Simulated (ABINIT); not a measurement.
# NaH (Fm-3m): G0W0 in ABINIT against the plane-wave cutoff

How does the gap of NaH (Fm-3m) converge in the plane-wave cutoff?

Main program and level: ABINIT 10.8.3; PBE and many-body steps on it, plane waves.

**1. The starting structure**

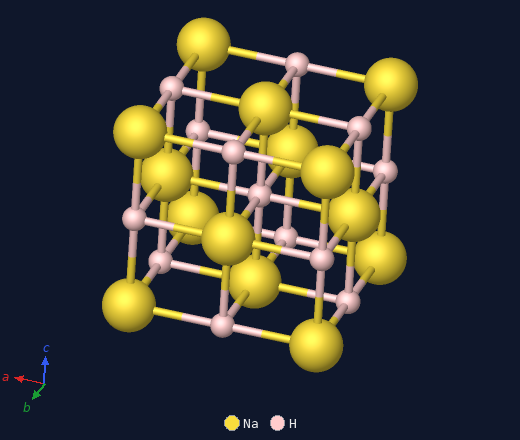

Start, viewed from a free direction; sodium yellow, hydrogen pink. This picture shows the conventional cell, with its axes. Some periodic images of atoms are drawn too.

The cell and positions are those that the Materials Project relaxed with its own functionals (PBE, PBE+U or r2SCAN), kept fixed.

**2. Empty states on the mesh, 4×4×4 mesh, 94 bands**

This step: ABINIT 10.8.3; DFT, PBE, plane waves, norm-conserving pseudopotentials.

The sums over transitions need many empty states on a uniform mesh; this step solves for them.

run.abi

```
acell 3*1.0 Angstrom
rprim 
  -0.000000000000 2.386421665200 2.386421665200
  2.386421665200 -0.000000000000 2.386421665200
  2.386421665200 2.386421665200 -0.000000000000
ntypat 2
znucl 11 1
natom 2
typat 1 2
xred 
  0.000000000000 0.000000000000 0.000000000000
  0.500000000000 0.500000000000 0.500000000000
pp_dirpath "pseudos"
pseudos "Na.upf, H.upf"
ecut 38
ngkpt 4 4 4
nshiftk 1
shiftk 0 0 0
kptopt 1
chksymbreak 0
irdden 1
istwfk *1
nband 94
prtvol 0
optdriver 6
gwr_task "HDIAGO"
paral_kgb 0
occopt 1
indata_prefix "in"
outdata_prefix "out"
tmpdata_prefix "tmp"
```

Command:

```sh
$ OMP_NUM_THREADS=1 mpirun -n 4 abinit run.abi > log
```

Numbers of over 12 decimals in the logs are rounded to 6 here.

What it wrote:

```text
.Version 10.8.3 of ABINIT. v10.8.2 released Aug 2026.

 Symmetries : space group Fm -3 m (#225); Bravais cF (face-center cubic)
[... echo of the input left out ...]
== DATASET  1 ==================================================================
-   mpi_nproc: 4, omp_nthreads: 1 (-1 if OMP is not activated)

--- !DatasetInfo
iteration_state: {dtset: 1, }
dimensions: {natom: 2, nkpt: 8, mband: 94, nsppol: 1, nspinor: 1, nspden: 1, mpw: 2085, }
cutoff_energies: {ecut:  38.0, pawecutdg:  -1.0, }
[...]
Indirect band gap semiconductor
 Fundamental gap:     3.829 (eV)
   VBM:    -0.504 (eV) at k: [-2.5000E-01,  5.0000E-01,  2.5000E-01]
   CBM:     3.325 (eV) at k: [ 5.0000E-01,  0.0000E+00,  0.0000E+00]
 Direct gap:         4.708 (eV) at k: [ 5.0000E-01,  0.0000E+00,  0.0000E+00]

== END DATASET(S) ==============================================================
================================================================================

 -outvars: echo values of variables after computation  --------
           etotal      0.0000000000E+00
            nband          94
             nkpt           8
          spgroup         225
 [... the other variables as echoed above ...]

 Calculation completed.
```

The job ended after 17 s (4 MPI ranks of Arm Neoverse V1, shared host; peak memory 1.1 GiB).

This step gave:

- gap: 3.829 eV
- k of the valence top: -0.25, 0.5, 0.25
- k of the conduction bottom: 0.5, 0, 0
- least direct gap: 4.708 eV
- k points computed: 8
- lowest point of the top converged band, above the valence top: 110.5533 eV

On this mesh the gap is 3.829 eV.

The density comes from a self-consistent run that is not shown.

**3. Empty states on the mesh, 4×4×4 mesh, 33 bands**

run.abi, as its differences from that of step 2:

```diff
@@ -14,3 +14,3 @@
 pseudos "Na.upf, H.upf"
-ecut 38
+ecut 23
 ngkpt 4 4 4
@@ -22,3 +22,3 @@
 istwfk *1
-nband 94
+nband 33
 prtvol 0
```

What it wrote:

```text
[banner, memory and clock lines left out]
.Version 10.8.3 of ABINIT. v10.8.2 released Aug 2026.

 Symmetries : space group Fm -3 m (#225); Bravais cF (face-center cubic)
[... echo of the input left out ...]
== DATASET  1 ==================================================================
-   mpi_nproc: 4, omp_nthreads: 1 (-1 if OMP is not activated)

--- !DatasetInfo
iteration_state: {dtset: 1, }
dimensions: {natom: 2, nkpt: 8, mband: 33, nsppol: 1, nspinor: 1, nspden: 1, mpw: 982, }
cutoff_energies: {ecut:  23.0, pawecutdg:  -1.0, }
[...]
Integrated=    1.0000E+01

 === KS gaps after direct diagonalization ===
 Indirect band gap semiconductor
 Fundamental gap:     3.730 (eV)
   VBM:    -0.469 (eV) at k: [-2.5000E-01,  5.0000E-01,  2.5000E-01]
   CBM:     3.261 (eV) at k: [ 5.0000E-01,  0.0000E+00,  0.0000E+00]
 Direct gap:         4.606 (eV) at k: [ 5.0000E-01,  0.0000E+00,  0.0000E+00]

== END DATASET(S) ==============================================================

 -outvars: echo values of variables after computation  --------
           etotal      0.0000000000E+00
            nband          33
             nkpt           8
          spgroup         225
 [... the other variables as echoed above ...]

 Calculation completed.
```

Elapsed: 3.8 s, on 4 MPI ranks; peak memory 0.34 GiB.

This step gave:

* gap: 3.730 eV
* k of the valence top: -0.25, 0.5, 0.25
* k of the conduction bottom: 0.5, 0, 0
* least direct gap: 4.606 eV
* k points computed: 8
* lowest point of the top converged band, above the valence top: 38.75 eV

On this mesh the gap is 3.730 eV.

**4. Empty states on the mesh, 4×4×4 mesh, 29 bands**

run.abi, as its differences from that of step 3:

```diff
@@ -14,3 +14,3 @@
 pseudos "Na.upf, H.upf"
-ecut 23
+ecut 30
 ngkpt 4 4 4
@@ -20,10 +20,10 @@
 chksymbreak 0
+iscf -2
 irdden 1
 istwfk *1
-nband 33
+nband 29
+nbdbuf 4
+tolwfr 1e-09
+nstep 60
 prtvol 0
-optdriver 6
-gwr_task "HDIAGO"
-paral_kgb 0
-occopt 1
 indata_prefix "in"
```

What it wrote:

```text
.Version 10.8.3 of ABINIT. v10.8.2 released Aug 2026.

 Symmetries : space group Fm -3 m (#225); Bravais cF (face-center cubic)
[... echo of the input left out ...]
== DATASET  1 ==================================================================
-   mpi_nproc: 4, omp_nthreads: 1 (-1 if OMP is not activated)

--- !DatasetInfo
iteration_state: {dtset: 1, }
dimensions: {natom: 2, nkpt: 8, mband: 29, nsppol: 1, nspinor: 1, nspden: 1, mpw: 1459, }
cutoff_energies: {ecut:  30.0, pawecutdg:  -1.0, }
[...]
0.56734    0.60029    0.60029    0.60029    0.63362    0.76394    0.76394    0.88463
   0.88463    0.88463    1.20832    1.63739    1.63739    1.63739    1.72294    1.72294
   1.75352    1.75352    1.75352    1.75861    1.82950
 prteigrs : prtvol=0 or 1, do not print more k-points.

== END DATASET(S) ==============================================================
================================================================================

 -outvars: echo values of variables after computation  --------
            nband          29
             nkpt           8
          spgroup         225
 [... the other variables as echoed above ...]

 Calculation completed.
```

The job ended after 2.3 s (4 MPI ranks; peak memory 0.07 GiB; 8.8 s of CPU time).

This step gave:

- gap: 3.817 eV
- k of the valence top: -0.25, 0.5, 0.25
- k of the conduction bottom: 0.5, 0, 0
- least direct gap: 4.695 eV
- k points computed: 8
- lowest point of the top converged band, above the valence top: 38.32 eV

On this mesh the gap is 3.817 eV.

**5. Empty states on the mesh, 4×4×4 mesh, 29 bands**

run.abi, as its differences from that of step 4:

```diff
@@ -14,3 +14,3 @@
 pseudos "Na.upf, H.upf"
-ecut 30
+ecut 48
 ngkpt 4 4 4
```

What it wrote:

```text
.Version 10.8.3 of ABINIT. v10.8.2 released Aug 2026.

 Symmetries : space group Fm -3 m (#225); Bravais cF (face-center cubic)
[... echo of the input left out ...]
== DATASET  1 ==================================================================
-   mpi_nproc: 4, omp_nthreads: 1 (-1 if OMP is not activated)

--- !DatasetInfo
iteration_state: {dtset: 1, }
dimensions: {natom: 2, nkpt: 8, mband: 29, nsppol: 1, nspinor: 1, nspden: 1, mpw: 2936, }
cutoff_energies: {ecut:  48.0, pawecutdg:  -1.0, }
[...]
0.56755    0.59996    0.59996    0.59996    0.63339    0.76427    0.76427    0.88332
   0.88332    0.88332    1.20895    1.63759    1.63759    1.63759    1.72293    1.72293
   1.75409    1.75409    1.75409    1.75859    1.82750
 prteigrs : prtvol=0 or 1, do not print more k-points.

== END DATASET(S) ==============================================================
================================================================================

 -outvars: echo values of variables after computation  --------
            nband          29
             nkpt           8
          spgroup         225
 [... the other variables as echoed above ...]

 Calculation completed.
```

Wall time 3.8 s (4 MPI ranks); peak memory 0.25 GiB; 15 s of CPU time.

This step gave:

| Item | Value |
| --- | --- |
| gap | 3.829 eV |
| k of the valence top | -0.25, 0.5, 0.25 |
| k of the conduction bottom | 0.5, 0, 0 |
| least direct gap | 4.708 eV |
| k points computed | 8 |
| lowest point of the top converged band, above the valence top | 38.20 eV |

On this mesh the gap is 3.829 eV.

**6. Screening, 4×4×4 mesh, 25 bands, screening to 130.6 eV**

The RPA dielectric matrix is built and inverted for each q.

This step: RPA screening on PBE, plane waves, norm-conserving pseudopotentials.

run.abi, as its differences from that of step 5:

```diff
@@ -14,3 +14,3 @@
 pseudos "Na.upf, H.upf"
-ecut 48
+ecut 23
 ngkpt 4 4 4
@@ -20,10 +20,11 @@
 chksymbreak 0
-iscf -2
-irdden 1
 istwfk *1
-nband 29
-nbdbuf 4
-tolwfr 1e-09
-nstep 60
-prtvol 0
+occopt 1
+irdwfk 1
+optdriver 3
+nband 25
+ecuteps 4.8
+inclvkb 2
+awtr 1
+symchi 1
 indata_prefix "in"
```

What it wrote:

```text
.Version 10.8.3 of ABINIT. v10.8.2 released Aug 2026.

 Symmetries : space group Fm -3 m (#225); Bravais cF (face-center cubic)
[... echo of the input left out ...]
== DATASET  1 ==================================================================
-   mpi_nproc: 4, omp_nthreads: 1 (-1 if OMP is not activated)

--- !DatasetInfo
iteration_state: {dtset: 1, }
dimensions: {natom: 2, nkpt: 8, mband: 25, nsppol: 1, nspinor: 1, nspden: 1, mpw: 982, }
cutoff_energies: {ecut:  23.0, pawecutdg:  -1.0, }
electrons: {nelect:   1.00000000E+01, charge:   0.00000000E+00, occopt:   1.00000000E+00, tsmear:   1.00000000E-02, }

 SCREENING: Calculation of the susceptibility and dielectric matrices

 Based on a program developped by R.W. Godby, V. Olevano, G. Onida, and L. Reining.
 Incorporated in ABINIT by V. Olevano, G.-M. Rignanese, and M. Torrent.
.Using double precision arithmetic ; gwpc =  8

[... cell and pseudopotentials left out ...]
--------------------------------------------------------------------------------

 ==== K-mesh for the wavefunctions ====
 Number of points in the irreducible wedge :     8
[... list of points left out ...]
 Together with 48 symmetry operations and time-reversal symmetry
 yields    64 points in the full Brillouin Zone.

 ==== Q-mesh for the screening function ====
 Number of points in the irreducible wedge :     8
[... list of points left out ...]
 Together with 48 symmetry operations and time-reversal symmetry
 yields    64 points in the full Brillouin Zone.

 setmesh: FFT mesh size selected  =    20x   20x   20
          total number of points  =         8000

 vcoul_init : cutoff-mode = AUXILIARY_FUNCTION
 q-points for optical limit:   1
     1)      0.000010    0.000020    0.000030

- screening: taking advantage of time-reversal symmetry
- Maximum band index for partially occupied states nbvw = 5
- Remaining bands to be divided among processors   nbcw = 20
- Number of bands treated by each node ~5

 Number of electrons calculated from density =   10.0000; Expected =   10.0000
 average of density, n =  0.054517
 r_s =    1.6360
 omega_plasma =   22.5228 [eV]

 calculating chi0 at frequencies [eV] :
  1    0.000000E+00    0.000000E+00
  2    0.000000E+00    2.252276E+01

--------------------------------------------------------------------------------
  q-point number  1        q = ( 0.000000, 0.000000, 0.000000) [r.l.u.]
--------------------------------------------------------------------------------
[... chi0 elements left out ...]
 For q-point:  0.000010 0.000020 0.000030
  dielectric constant =   2.9062
  dielectric constant without local fields =   3.2184

  Average fulfillment of the sum rule on Im[epsilon] for q-point    1 :     29.59  [%]
[... wings left out ...]
  q-point number  2        q = ( 0.250000, 0.000000, 0.000000) [r.l.u.]
--------------------------------------------------------------------------------
[... chi0 elements left out ...]
  Average fulfillment of the sum rule on Im[epsilon] for q-point    2 :     42.35  [%]

 [... 6 further q-points ...]
```

Run time: 2.2 s. Hardware: 4 MPI ranks; peak memory 0.08 GiB; 8.4 s of CPU time.

This step gave:

```
ε∞ with local fields, on this mesh, along the program's q direction : 2.906
the same without local fields                                       : 3.218
plasma frequency                                                    : 22.52 eV
plane waves in the screening matrix                                 : 89
```

Local fields lower ε∞ by 10 %. On a Γ-centred mesh this coarse the value itself is usually too large, while a short band sum pulls it down.

**7. 23 Ha**

This step: G0W0 on PBE, plane waves, norm-conserving pseudopotentials.

run.abi, as its differences from that of step 6:

```diff
@@ -23,8 +23,19 @@
 irdwfk 1
-optdriver 3
+optdriver 4
 nband 25
+gwcalctyp 0
+ecutsigx 23
+symsigma 1
+nkptgw 3
+kptgw 
+  -0.2500000000 0.5000000000 0.2500000000
+  0.5000000000 0.0000000000 0.0000000000
+  0.0000000000 0.0000000000 0.0000000000
+bdgw 
+  4 7
+  3 7
+  2 9
 ecuteps 4.8
-inclvkb 2
-awtr 1
-symchi 1
+irdscr 1
+ppmodel 1
 indata_prefix "in"
```

What it wrote:

```text
.Version 10.8.3 of ABINIT. v10.8.2 released Aug 2026.

 Symmetries : space group Fm -3 m (#225); Bravais cF (face-center cubic)
[... echo of the input left out ...]
== DATASET  1 ==================================================================
-   mpi_nproc: 4, omp_nthreads: 1 (-1 if OMP is not activated)

--- !DatasetInfo
iteration_state: {dtset: 1, }
dimensions: {natom: 2, nkpt: 8, mband: 25, nsppol: 1, nspinor: 1, nspden: 1, mpw: 982, }
cutoff_energies: {ecut:  23.0, pawecutdg:  -1.0, }
electrons: {nelect:   1.00000000E+01, charge:   0.00000000E+00, occopt:   1.00000000E+00, tsmear:   1.00000000E-02, }

 SIGMA: Calculation of the GW corrections

 Based on a program developped by R.W. Godby, V. Olevano, G. Onida, and L. Reining.
 Incorporated in ABINIT by V. Olevano, G.-M. Rignanese, and M. Torrent.
.Using double precision arithmetic ; gwpc =  8

[... cell and pseudopotentials left out ...]
--------------------------------------------------------------------------------

 ==== K-mesh for the wavefunctions ====
 Number of points in the irreducible wedge :     8
[... list of points left out ...]
 Together with 48 symmetry operations and time-reversal symmetry
 yields    64 points in the full Brillouin Zone.

 ==== Q-mesh for screening function ====
 Number of points in the irreducible wedge :     8
[... list of points left out ...]
 Together with 48 symmetry operations and time-reversal symmetry
 yields    64 points in the full Brillouin Zone.

 vcoul_init : cutoff-mode = AUXILIARY_FUNCTION
 q-points for optical limit:   1
     1)      0.000010    0.000020    0.000030
 setmesh: FFT mesh size selected  =    27x   27x   27
          total number of points  =        19683

 Number of electrons calculated from density =   10.0000; Expected =   10.0000
 average of density, n =  0.054517
 r_s =    1.6360
 omega_plasma =   22.5228 [eV]

 === KS Band Gaps ===
  >>>> For spin  1
   Minimum direct gap =   4.6061 [eV], located at k-point      :   0.5000  0.0000  0.0000
   Fundamental gap    =   3.7299 [eV], Top of valence bands at :  -0.2500  0.5000  0.2500
                                       Bottom of conduction at :   0.5000  0.0000  0.0000
 SIGMA fundamental parameters:
 PLASMON POLE MODEL  1
 number of plane-waves for SigmaX                  941
 number of plane-waves for SigmaC and W             89
 number of plane-waves for wavefunctions           941
 number of bands                                    25
 number of independent spin polarizations            1
 number of spinorial components                      1
 number of k-points in IBZ                           8
 number of q-points in IBZ                           8
 number of symmetry operations                      48
 number of k-points in BZ                           64
 number of q-points in BZ                           64
 number of frequencies for dSigma/dE                 9
 frequency step for dSigma/dE [eV]                0.25
 number of omega for Sigma on real axis              0
 max omega for Sigma on real axis  [eV]           0.00
 zcut for avoiding poles [eV]                     0.10

 EPSILON^-1 parameters (SCR file):
 dimension of the eps^-1 matrix on file             89
 dimension of the eps^-1 matrix used                89
 number of plane-waves for wavefunctions           941
 number of bands                                    25
 number of q-points in IBZ                           8
 number of frequencies                               2
 number of real frequencies                          1
 number of imag frequencies                          1

 matrix elements of self-energy operator (all in [eV])

 Perturbative Calculation

--- !SelfEnergy_ee
iteration_state: {dtset: 1, }
kpoint     : [  -0.250,    0.500,    0.250, ]
spin       : 1
KS_gap     :    6.160
QP_gap     :    8.376
Delta_QP_KS:    2.217
data: !SigmaeeData |
     Band     E0 <VxcDFT>   SigX SigC(E0)      Z dSigC/dE  Sig(E)    E-E0       E
        4 -22.756 -28.693 -40.131   5.280   0.799  -0.252 -33.612  -4.919 -27.675
        5  -0.469 -10.685 -14.238   1.902   0.769  -0.300 -11.954  -1.269  -1.738
        6   5.691  -7.492  -3.149  -3.184   0.817  -0.223  -6.545   0.947   6.638
        7   5.691  -7.492  -3.149  -3.184   0.817  -0.223  -6.545   0.947   6.638

--- !SelfEnergy_ee
iteration_state: {dtset: 1, }
kpoint     : [   0.500,    0.000,    0.000, ]
spin       : 1
KS_gap     :    4.606
QP_gap     :    6.835
Delta_QP_KS:    2.229
data: !SigmaeeData |
     Band     E0 <VxcDFT>   SigX SigC(E0)      Z dSigC/dE  Sig(E)    E-E0       E
        3 -22.841 -28.823 -40.258   5.351   0.806  -0.240 -33.729  -4.906 -27.747
        4 -22.841 -28.823 -40.258   5.351   0.806  -0.240 -33.729  -4.906 -27.747
[...]
--- !SelfEnergy_ee
iteration_state: {dtset: 1, }
kpoint     : [   0.000,    0.000,    0.000, ]
spin       : 1
KS_gap     :   14.466
QP_gap     :   17.418
Delta_QP_KS:    2.951
data: !SigmaeeData |
     Band     E0 <VxcDFT>   SigX SigC(E0)      Z dSigC/dE  Sig(E)    E-E0       E
[...]
7  15.419  -6.526  -1.265  -4.321   0.613  -0.630  -5.949   0.577  15.996
        8  15.419  -6.526  -1.265  -4.321   0.613  -0.630  -5.949   0.577  15.996
        9  15.419  -6.526  -1.265  -4.321   0.613  -0.630  -5.949   0.577  15.996

== END DATASET(S) ==============================================================
================================================================================

 -outvars: echo values of variables after computation  --------
           etotal      0.0000000000E+00
            nband          25
             nkpt           8
          spgroup         225
 [... the other variables as echoed above ...]

 Calculation completed.
```

It took 2.4 s on 4 MPI ranks; peak memory 0.09 GiB.

Numbers from this step:

```
G0W0 gap on the points computed              : 5.867 eV
starting gap on the mesh                     : 3.730 eV
k of the valence top                         : -0.25, 0.5, 0.25
k of the conduction bottom                   : 0.5, 0, 0
Z at the valence top                         : 0.769
Z at the conduction bottom                   : 0.829
least direct G0W0 gap on the computed points : 6.835 eV
```

[end of part 1 of 2]

[Paths, hosts, dates, memory and timing lines, banners, echoed tables and standing remarks are left out of the program output.]

[Logs are printed without paths, hosts, clocks, repeated set-up lines and the standing remarks that a program may print on its own settings, such as how far it seeks lower states.]

[Runs of the session that timed out or met a known fault of the program may be left out.]

[Hosts, paths, dates, database ids (printed as entryN), source tags and the programs' standing remarks are cut or masked in the printed files.]

[G0W0 gaps are taken among the corrected bands and points alone; a level outside them can change the order at an edge.]

[Where the unnamed code stands beside ABINIT at settings called matched, ABINIT's density can come from a denser mesh and the files from another edition; pairs whose starting gaps differed by over 0.03 eV were left out, so agreement reads better than it is.]
